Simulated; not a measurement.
**C₆H₁₀O₂Zn: single points with varied inputs**

Aim: run C₆H₁₀O₂Zn under a spread of inputs, and see what each costs and gives.

The runs use an electronic-structure code, Gaussian basis; the settings change from run to run.

## 1. The molecule

An earlier PBE0-D4 in a triple-zeta def2 set relaxation fixed the geometry.

SMILES `CC1=CC(C)=[O+][Zn-]([CH3])[O]1`, 19 atoms, charge 0, spin multiplicity 1.

Atoms are counted from 1 here; the program's logs count them from 0.

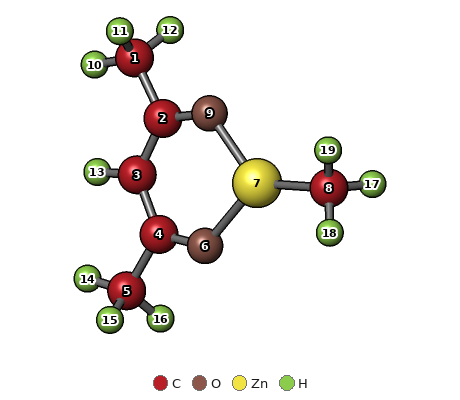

The structure; carbon red, oxygen brown, zinc yellow, hydrogen green; atoms are numbered from 1 in the order of the file.

Coordinates:

```xyz
19
C6H10O2Zn
C     2.5161    1.0899   -1.0947
C     1.2442    0.5145   -0.5493
C     0.4228    1.3135    0.2520
C    -0.7860    0.9047    0.8240
C    -1.5621    1.8738    1.6636
O    -1.3085   -0.2433    0.6981
Zn   -0.5549   -1.7285   -0.3290
C    -1.1423   -3.5504   -0.6792
O     1.0115   -0.6892   -0.8717
H     2.6741    2.1232   -0.7901
H     3.3565    0.4778   -0.7586
H     2.4945    1.0304   -2.1855
H     0.7479    2.3260    0.4450
H    -1.0754    2.8446    1.7425
H    -1.6970    1.4510    2.6620
H    -2.5585    1.9991    1.2331
H    -1.6828   -3.6017   -1.6276
H    -1.8101   -3.9052    0.1082
H    -0.2902   -4.2301   -0.7427
```

## 2. wPBEh/pcseg-2

This run has unrestricted orbitals.

The input, in.yaml:

```yaml
crystal:
  periodic: [false, false, false]
  atoms:
    - {symbol: C, position_ang: [2.516124, 1.089874, -1.094729]}
    - {symbol: C, position_ang: [1.244249, 0.514470, -0.549306]}
    - {symbol: C, position_ang: [0.422767, 1.313454, 0.252014]}
    - {symbol: C, position_ang: [-0.785971, 0.904719, 0.824037]}
    - {symbol: C, position_ang: [-1.562061, 1.873789, 1.663576]}
    - {symbol: O, position_ang: [-1.308458, -0.243327, 0.698098]}
    - {symbol: Zn, position_ang: [-0.554868, -1.728525, -0.328969]}
    - {symbol: C, position_ang: [-1.142330, -3.550387, -0.679200]}
    - {symbol: O, position_ang: [1.011506, -0.689168, -0.871733]}
    - {symbol: H, position_ang: [2.674058, 2.123180, -0.790119]}
    - {symbol: H, position_ang: [3.356463, 0.477830, -0.758632]}
    - {symbol: H, position_ang: [2.494526, 1.030400, -2.185508]}
    - {symbol: H, position_ang: [0.747933, 2.326043, 0.444959]}
    - {symbol: H, position_ang: [-1.075400, 2.844614, 1.742502]}
    - {symbol: H, position_ang: [-1.696971, 1.450981, 2.662034]}
    - {symbol: H, position_ang: [-2.558479, 1.999090, 1.233058]}
    - {symbol: H, position_ang: [-1.682767, -3.601715, -1.627550]}
    - {symbol: H, position_ang: [-1.810117, -3.905181, 0.108204]}
    - {symbol: H, position_ang: [-0.290213, -4.230143, -0.742734]}
basis:
  gaussian: {orbitals: pcseg-2}
magnetization: {spin_polarized: true, initial_magnetization: 0}
hamiltonian: {xc: {name: wPBEh}}
```

Run with:

```sh
$ dft run in.yaml --threads 4 --pin off --events-out ev --progress --plain --max-ram 46080MiB --backend cuda --devices 0, --max-vram 37GiB
```

What it wrote:

```text
Functional definition: wPBEh
  name "wPBEh"
  cite "Heyd, Scuseria & Ernzerhof, J. Chem. Phys. 118, 8207 (2003) doi:10.1063/1.1564060"
  cite "Krukau, Vydrov, Izmaylov & Scuseria, J. Chem. Phys. 125, 224106 (2006) doi:10.1063/1.2404663"
  cite "Heyd & Scuseria, J. Chem. Phys. 120, 7274 (2004) doi:10.1063/1.1668634"
  cite "Ernzerhof & Perdew, J. Chem. Phys. 109, 3313 (1998) doi:10.1063/1.476928"
  cite "Perdew, Burke & Ernzerhof, Phys. Rev. Lett. 77, 3865 (1996) doi:10.1103/PhysRevLett.77.3865"
  parent pbe
  parameter a = 0.25
  parameter omega = 0.11/bohr
  exchange = wpbe_x - a*pbe_x_sr(omega) + a*exact_x_sr(omega)
  correlation = pbe_c
2308 factors; their error is unknown
149 factors; integrals over basis functions are off by at most 4.4e-7 eV
mean field evaluation 1: about -58864.6746 eV, gradient 7.6e1 eV
mean field evaluation 2: about -58847.4897 eV, gradient 1.0e2 eV
mean field evaluation 4: about -58887.2792 eV, gradient 6.1e0 eV
mean field evaluation 8: about -58887.4058 eV, gradient 2.6e-1 eV
mean field evaluation 16: about -58887.6362 eV, gradient 5.5e-4 eV
mean field -58887.63624433 eV, -2164.0807165055 hartree, gradient 1.2e-5 eV, S^2 0.000000; 0 other end points of the search recorded, 0 dependent functions left out
reference -58887.63631694 eV, -2164.0807191740 hartree; 46, 46 occupied and 390, 390 virtual orbitals, 2308 factors
Total energy: -58887.63631694 eV, -2164.0807191740 hartree
```

It took 7.5 s on 1 × H100 (card shared with other runs) with 4 threads of AMD EPYC 7R13, shared host.

⟨S²⟩ 0.000.

## 3. B2GP-PLYP/def2-mTZVPP

This run has high accuracy, the search for lower states set to off.

in.yaml, as its differences from that of step 2:

```diff
@@ -23,4 +23,6 @@
 basis:
-  gaussian: {orbitals: pcseg-2}
-magnetization: {spin_polarized: true, initial_magnetization: 0}
-hamiltonian: {xc: {name: wPBEh}}
+  gaussian: {orbitals: def2-mTZVPP}
+hamiltonian: {xc: {name: B2GP-PLYP}}
+accuracy: high
+scf: {lower_state_search: off}
+output: {forces: true}
```

Run with:

```sh
$ dft run in.yaml --threads 4 --pin off --events-out ev --progress --plain --max-ram 46080MiB --backend cpu
```

What it wrote, cut to the lines that bear on the results:

```text
Functional definition: B2GP-PLYP
  name "B2GP-PLYP"
  cite "Karton, Tarnopolsky, Lamère, Schatz & Martin, J. Phys. Chem. A 112, 12868 (2008) doi:10.1021/jp801805p"
  cite "Becke, Phys. Rev. A 38, 3098 (1988) doi:10.1103/PhysRevA.38.3098"
  cite "Lee, Yang & Parr, Phys. Rev. B 37, 785 (1988) doi:10.1103/PhysRevB.37.785"
[...]
5454 factors; integrals over basis functions are off by at most 1.2e-7 eV
[...]
mean field -58860.83976632 eV, -2163.0959641023 hartree, gradient 5.9e-8 eV, S^2 0.000000; 0 other end points of the search recorded, 0 dependent functions left out
13 core orbitals not correlated: weight in the atoms' cores, before any rotation towards them, 1.000 or more for the frozen orbitals, at most 0.000 for the correlated occupied ones
reference -58860.83979377 eV, -2163.0959651107 hartree; 33, 33 occupied and 199, 199 virtual orbitals, 5454 factors
[...]
Atom 10 at     3.356463     0.477830    -0.758632 Å, force    -0.091388     0.075657    -0.026140 eV/Å
Atom 11 at     2.494526     1.030400    -2.185508 Å, force    -0.003340     0.018770     0.120325 eV/Å
Atom 12 at     0.747933     2.326043     0.444959 Å, force    -0.039488    -0.123633    -0.023268 eV/Å
Atom 13 at    -1.075400     2.844614     1.742502 Å, force    -0.052820    -0.097731    -0.005192 eV/Å
Atom 14 at    -1.696971     1.450981     2.662034 Å, force     0.026476     0.053897    -0.107805 eV/Å
Atom 15 at    -2.558479     1.999090     1.233058 Å, force     0.116747    -0.003939     0.040893 eV/Å
Atom 16 at    -1.682767    -3.601715    -1.627550 Å, force     0.062035    -0.013106     0.117531 eV/Å
Atom 17 at    -1.810117    -3.905181     0.108204 Å, force     0.081394     0.025510    -0.099990 eV/Å
Atom 18 at    -0.290213    -4.230143    -0.742734 Å, force    -0.113237     0.066994     0.009314 eV/Å
Dipole moment:     0.189345     0.592915     0.109986 e Å
Checks for a lower state left out: starts, cluster_reference, orbital_swaps, neighbouring_geometries, increment
```

It took 1.9 min on 4 threads of AMD EPYC 7R13, shared host; peak memory 2.6 GiB.

Largest force 0.442 eV/Å, dipole 3.04 D.

## 4. wB97X/aug-cc-pVDZ

Set apart from the defaults: unrestricted orbitals, a grid of angular degree 23.

in.yaml, as its differences from that of step 3:

```diff
@@ -23,6 +23,5 @@
 basis:
-  gaussian: {orbitals: def2-mTZVPP}
-hamiltonian: {xc: {name: B2GP-PLYP}}
-accuracy: high
-scf: {lower_state_search: off}
+  gaussian: {orbitals: aug-cc-pVDZ, final_grid: {core_spheres: 8, valence_spheres: 7, degree: 23}}
+magnetization: {spin_polarized: true, initial_magnetization: 0}
+hamiltonian: {xc: {name: wB97X}}
 output: {forces: true}
```

Run with:

```sh
$ dft run in.yaml --threads 4 --pin off --events-out ev --progress --plain --max-ram 46080MiB --backend cuda --devices 0, --max-vram 37GiB
```

What it wrote, cut to the lines that bear on the results:

```text
Functional definition: wB97X
  name "wB97X"
  cite "Chai & Head-Gordon, J. Chem. Phys. 128, 084106 (2008) doi:10.1063/1.2834918"
  cite "Becke, J. Chem. Phys. 107, 8554 (1997) doi:10.1063/1.475007"
[...]
  # The coefficients of nought are those of the uniform gas.
[...]
      + exact_x_lr(omega)
[...]
      + integral(e_c_pw_opposite_spin*poly(b97_u_opposite, 1, cos1, cos2, cos3, cos4))
3326 factors; integrals over basis functions are off by at most 8.0e-4 eV
1203 factors; integrals over basis functions are off by at most 1.7e-5 eV
[...]
mean field -58901.52222984 eV, -2164.5910170611 hartree, gradient 3.3e-5 eV, S^2 0.000000; 0 other end points of the search recorded, 0 dependent functions left out
[...]
reference -58901.52213625 eV, -2164.5910136215 hartree; 46, 46 occupied and 287, 287 virtual orbitals, 3326 factors
Total energy: -58901.52213625 eV, -2164.5910136215 hartree
[...]
Atom 9 at     2.674058     2.123180    -0.790119 Å, force     0.019141     0.204817     0.067783 eV/Å
Atom 10 at     3.356463     0.477830    -0.758632 Å, force     0.145938    -0.105045     0.078234 eV/Å
Atom 11 at     2.494526     1.030400    -2.185508 Å, force    -0.019412     0.000654    -0.194423 eV/Å
Atom 12 at     0.747933     2.326043     0.444959 Å, force     0.076569     0.237945     0.045582 eV/Å
Atom 13 at    -1.075400     2.844614     1.742502 Å, force     0.106533     0.186431     0.007371 eV/Å
Atom 14 at    -1.696971     1.450981     2.662034 Å, force    -0.005046    -0.074262     0.178870 eV/Å
Atom 15 at    -2.558479     1.999090     1.233058 Å, force    -0.167859     0.028606    -0.092224 eV/Å
Atom 16 at    -1.682767    -3.601715    -1.627550 Å, force    -0.121614    -0.036537    -0.195293 eV/Å
Atom 17 at    -1.810117    -3.905181     0.108204 Å, force    -0.142846    -0.106789     0.148864 eV/Å
Atom 18 at    -0.290213    -4.230143    -0.742734 Å, force     0.158281    -0.168728    -0.027090 eV/Å
Dipole moment:     0.197361     0.616948     0.115417 e Å
```

It took 12 s on 1 × H100 (card shared with other runs) with 4 threads of AMD EPYC 7R13, shared host.

Largest force 0.480 eV/Å, dipole 3.16 D, ⟨S²⟩ 0.000.

## 5. RPBE/cc-pVTZ-DK

Options: atoms shaken by 0.08 Å, D4 dispersion.

The input, in.yaml:

```yaml
crystal:
  periodic: [false, false, false]
  atoms:
    - {symbol: C, position_ang: [2.407402, 1.045139, -1.199962]}
    - {symbol: C, position_ang: [1.202648, 0.659769, -0.580359]}
    - {symbol: C, position_ang: [0.398443, 1.196439, 0.228858]}
    - {symbol: C, position_ang: [-0.885525, 0.946189, 0.876012]}
    - {symbol: C, position_ang: [-1.545094, 1.870143, 1.595310]}
    - {symbol: O, position_ang: [-1.238286, -0.204064, 0.692180]}
    - {symbol: Zn, position_ang: [-0.563276, -1.838557, -0.433461]}
    - {symbol: C, position_ang: [-1.117695, -3.501800, -0.822157]}
    - {symbol: O, position_ang: [1.030920, -0.809433, -0.930165]}
    - {symbol: H, position_ang: [2.757968, 2.079895, -0.682068]}
    - {symbol: H, position_ang: [3.318616, 0.485305, -0.648409]}
    - {symbol: H, position_ang: [2.259325, 1.026474, -2.113832]}
    - {symbol: H, position_ang: [0.690597, 2.266140, 0.485155]}
    - {symbol: H, position_ang: [-0.950819, 2.859328, 1.681311]}
    - {symbol: H, position_ang: [-1.727758, 1.403915, 2.647742]}
    - {symbol: H, position_ang: [-2.534072, 2.009404, 1.272073]}
    - {symbol: H, position_ang: [-1.543974, -3.745620, -1.709052]}
    - {symbol: H, position_ang: [-1.785872, -3.962544, 0.197233]}
    - {symbol: H, position_ang: [-0.134670, -4.229452, -0.815231]}
basis:
  gaussian: {orbitals: cc-pVTZ-DK}
hamiltonian: {xc: {name: RPBE}, dispersion: d4}
output: {forces: true}
```

The command is unchanged.

What it wrote, cut to the lines that bear on the results:

```text
Functional definition: RPBE
  name "RPBE"
  cite "Hammer, Hansen & Nørskov, Phys. Rev. B 59, 7413 (1999) doi:10.1103/PhysRevB.59.7413"
  cite "Perdew, Burke & Ernzerhof, Phys. Rev. Lett. 77, 3865 (1996) doi:10.1103/PhysRevLett.77.3865"
[...]
2444 factors; their error is unknown
[...]
mean field -59353.82201276 eV, -2181.2127275033 hartree, gradient 1.1e-5 eV, S^2 0.000000; 0 other end points of the search recorded, 0 dependent functions left out
[...]
reference -59353.82207866 eV, -2181.2127299252 hartree; 46, 46 occupied and 402, 402 virtual orbitals, 2444 factors
Total energy: -59355.51554847 eV, -2181.2749637930 hartree
Relativity: scalar
Atom 0 at     2.407402     1.045139    -1.199962 Å, force     5.519425     2.974739    11.578576 eV/Å
Atom 1 at     1.202648     0.659769    -0.580359 Å, force     0.777577    -9.557135    -2.823685 eV/Å
[...]
Atom 9 at     2.757968     2.079895    -0.682068 Å, force    -1.045265    -1.216865    -1.872617 eV/Å
Atom 10 at     3.318616     0.485305    -0.648409 Å, force    -1.841394     0.168581    -1.998430 eV/Å
Atom 11 at     2.259325     1.026474    -2.113832 Å, force    -0.146082    -0.137077    -9.137731 eV/Å
Atom 12 at     0.690597     2.266140     0.485155 Å, force     0.063279    -0.720240    -0.450510 eV/Å
Atom 13 at    -0.950819     2.859328     1.681311 Å, force    -1.151186    -1.349688     0.016919 eV/Å
Atom 14 at    -1.727758     1.403915     2.647742 Å, force     0.412249     0.866393    -1.141021 eV/Å
Atom 15 at    -2.534072     2.009404     1.272073 Å, force    -1.645282     0.532683    -0.791533 eV/Å
Atom 16 at    -1.543974    -3.745620    -1.709052 Å, force    -1.940953    -0.602461    -2.740535 eV/Å
Atom 17 at    -1.785872    -3.962544     0.197233 Å, force     1.463273     1.019309    -2.917450 eV/Å
Atom 18 at    -0.134670    -4.229452    -0.815231 Å, force    -1.853675     1.533631     0.160798 eV/Å
Dipole moment:    -0.158732     0.691318     0.353141 e Å
```

Run time: 6.5 s. Hardware: 1 × H100 (card shared with other runs) with 4 threads of AMD EPYC 7R13, shared host.

Largest force 13.167 eV/Å, dipole 3.81 D.

## 6. PBE0/def2-mTZVP

This run has density fitting with def2-universal-jkfit, D3(BJ) with three-body dispersion.

The input, in.yaml:

```yaml
crystal:
  periodic: [false, false, false]
  atoms:
    - {symbol: C, position_ang: [2.516124, 1.089874, -1.094729]}
    - {symbol: C, position_ang: [1.244249, 0.514470, -0.549306]}
    - {symbol: C, position_ang: [0.422767, 1.313454, 0.252014]}
    - {symbol: C, position_ang: [-0.785971, 0.904719, 0.824037]}
    - {symbol: C, position_ang: [-1.562061, 1.873789, 1.663576]}
    - {symbol: O, position_ang: [-1.308458, -0.243327, 0.698098]}
    - {symbol: Zn, position_ang: [-0.554868, -1.728525, -0.328969]}
    - {symbol: C, position_ang: [-1.142330, -3.550387, -0.679200]}
    - {symbol: O, position_ang: [1.011506, -0.689168, -0.871733]}
    - {symbol: H, position_ang: [2.674058, 2.123180, -0.790119]}
    - {symbol: H, position_ang: [3.356463, 0.477830, -0.758632]}
    - {symbol: H, position_ang: [2.494526, 1.030400, -2.185508]}
    - {symbol: H, position_ang: [0.747933, 2.326043, 0.444959]}
    - {symbol: H, position_ang: [-1.075400, 2.844614, 1.742502]}
    - {symbol: H, position_ang: [-1.696971, 1.450981, 2.662034]}
    - {symbol: H, position_ang: [-2.558479, 1.999090, 1.233058]}
    - {symbol: H, position_ang: [-1.682767, -3.601715, -1.627550]}
    - {symbol: H, position_ang: [-1.810117, -3.905181, 0.108204]}
    - {symbol: H, position_ang: [-0.290213, -4.230143, -0.742734]}
basis:
  gaussian: {orbitals: def2-mTZVP, fitting: {mean_field: def2-universal-jkfit}}
hamiltonian: {xc: {name: PBE0}, dispersion: d3bjatm}
output: {forces: true}
```

Run with:

```sh
$ dft run in.yaml --threads 4 --pin off --events-out ev --progress --plain --max-ram 46080MiB --backend cpu
```

What it wrote, cut to the lines that bear on the results:

```text
Functional definition: PBE0
  name "PBE0"
  cite "Adamo & Barone, J. Chem. Phys. 110, 6158 (1999) doi:10.1063/1.478522"
  cite "Perdew, Burke & Ernzerhof, Phys. Rev. Lett. 77, 3865 (1996) doi:10.1103/PhysRevLett.77.3865"
  parent pbe
[...]
1048 factors; integrals over basis functions are off by at most 8.7e-1 eV
[...]
mean field -58884.85609113 eV, -2163.9785477598 hartree, gradient 3.2e-5 eV, S^2 0.000000; 0 other end points of the search recorded, 0 dependent functions left out
[...]
reference -58884.85613723 eV, -2163.9785494541 hartree; 46, 46 occupied and 179, 179 virtual orbitals, 1048 factors
Total energy: -58885.25224693 eV, -2163.9931062171 hartree
Atom 0 at     2.516124     1.089874    -1.094729 Å, force    -0.000288    -0.013992    -0.003884 eV/Å
Atom 1 at     1.244249     0.514470    -0.549306 Å, force     0.021186     0.219504     0.065663 eV/Å
[...]
Atom 9 at     2.674058     2.123180    -0.790119 Å, force     0.014347    -0.000968    -0.009110 eV/Å
Atom 10 at     3.356463     0.477830    -0.758632 Å, force     0.007270     0.015925    -0.009111 eV/Å
Atom 11 at     2.494526     1.030400    -2.185508 Å, force     0.015666     0.010047     0.005606 eV/Å
Atom 12 at     0.747933     2.326043     0.444959 Å, force     0.005334     0.015972     0.003353 eV/Å
Atom 13 at    -1.075400     2.844614     1.742502 Å, force    -0.013964     0.002561     0.009848 eV/Å
Atom 14 at    -1.696971     1.450981     2.662034 Å, force    -0.006562     0.019625    -0.001360 eV/Å
Atom 15 at    -2.558479     1.999090     1.233058 Å, force     0.004179     0.012346     0.015361 eV/Å
Atom 16 at    -1.682767    -3.601715    -1.627550 Å, force    -0.005059    -0.034902     0.004613 eV/Å
Atom 17 at    -1.810117    -3.905181     0.108204 Å, force    -0.001323    -0.026529    -0.014247 eV/Å
Atom 18 at    -0.290213    -4.230143    -0.742734 Å, force    -0.019715    -0.023072    -0.004083 eV/Å
Dipole moment:     0.185784     0.582036     0.107687 e Å
```

Wall time 4.5 s (4 threads of AMD EPYC 7R13, shared host).

Largest force 0.237 eV/Å, dipole 2.98 D.

## 7. CAM-B3LYP/pcseg-2

Options: unrestricted orbitals, atoms shaken by 0.15 Å, finite nuclei, relativity set to none.

The input, in.yaml:

```yaml
crystal:
  periodic: [false, false, false]
  atoms:
    - {symbol: C, position_ang: [2.622898, 0.883821, -1.180464]}
    - {symbol: C, position_ang: [1.400127, 0.547902, -0.449494]}
    - {symbol: C, position_ang: [0.693764, 1.286949, 0.309604]}
    - {symbol: C, position_ang: [-0.932673, 0.828793, 0.747804]}
    - {symbol: C, position_ang: [-1.664906, 1.869655, 1.323688]}
    - {symbol: O, position_ang: [-1.228350, -0.140373, 0.860973]}
    - {symbol: Zn, position_ang: [-0.223899, -1.738036, -0.432066]}
    - {symbol: C, position_ang: [-1.267381, -3.673541, -0.454292]}
    - {symbol: O, position_ang: [0.956379, -0.784713, -1.096465]}
    - {symbol: H, position_ang: [2.521767, 2.360724, -0.819932]}
    - {symbol: H, position_ang: [3.586659, 0.516470, -0.637645]}
    - {symbol: H, position_ang: [2.311344, 1.005267, -2.027399]}
    - {symbol: H, position_ang: [0.721438, 2.488636, 0.245754]}
    - {symbol: H, position_ang: [-0.916788, 2.900010, 1.690276]}
    - {symbol: H, position_ang: [-1.459127, 1.735904, 2.579199]}
    - {symbol: H, position_ang: [-2.851071, 1.922974, 1.057447]}
    - {symbol: H, position_ang: [-1.709579, -3.762621, -1.683798]}
    - {symbol: H, position_ang: [-1.817287, -3.764272, 0.245292]}
    - {symbol: H, position_ang: [-0.462291, -4.260834, -0.763369]}
basis:
  gaussian: {orbitals: pcseg-2, nuclear_model: gaussian}
magnetization: {spin_polarized: true, initial_magnetization: 0}
hamiltonian: {xc: {name: CAM-B3LYP}, pseudopotentials: {relativity: none}}
```

Run with:

```sh
$ dft run in.yaml --threads 4 --pin off --events-out ev --progress --plain --max-ram 46080MiB --backend cuda --devices 0, --max-vram 37GiB
```

What it wrote, cut to the lines that bear on the results:

```text
Functional definition: CAM-B3LYP
  name "CAM-B3LYP"
  cite "Yanai, Tew & Handy, Chem. Phys. Lett. 393, 51 (2004) doi:10.1016/j.cplett.2004.06.011"
  cite "Iikura, Tsuneda, Yanai & Hirao, J. Chem. Phys. 115, 3540 (2001) doi:10.1063/1.1383587"
  cite "Becke, Phys. Rev. A 38, 3098 (1988) doi:10.1103/PhysRevA.38.3098"
  cite "Lee, Yang & Parr, Phys. Rev. B 37, 785 (1988) doi:10.1103/PhysRevB.37.785"
  cite "Vosko, Wilk & Nusair, Can. J. Phys. 58, 1200 (1980) doi:10.1139/p80-159"
[...]
  # Exact exchange under (alpha + beta erf(omega r))/r, Becke's under what is left of 1/r.
[...]
2279 factors; their error is unknown
565 factors; integrals over basis functions are off by at most 1.1e-5 eV
[...]
mean field -58890.78730858 eV, -2164.1965159808 hartree, gradient 7.0e-5 eV, S^2 0.000000; 0 other end points of the search recorded, 0 dependent functions left out
reference -58890.78751330 eV, -2164.1965235041 hartree; 46, 46 occupied and 390, 390 virtual orbitals, 2279 factors
Total energy: -58890.78751330 eV, -2164.1965235041 hartree
```

Run time: 5.5 s. Hardware: 1 × H100 (card shared with other runs) with 4 threads of AMD EPYC 7R13, shared host.

⟨S²⟩ 0.000.

[end of part 1 of 2]
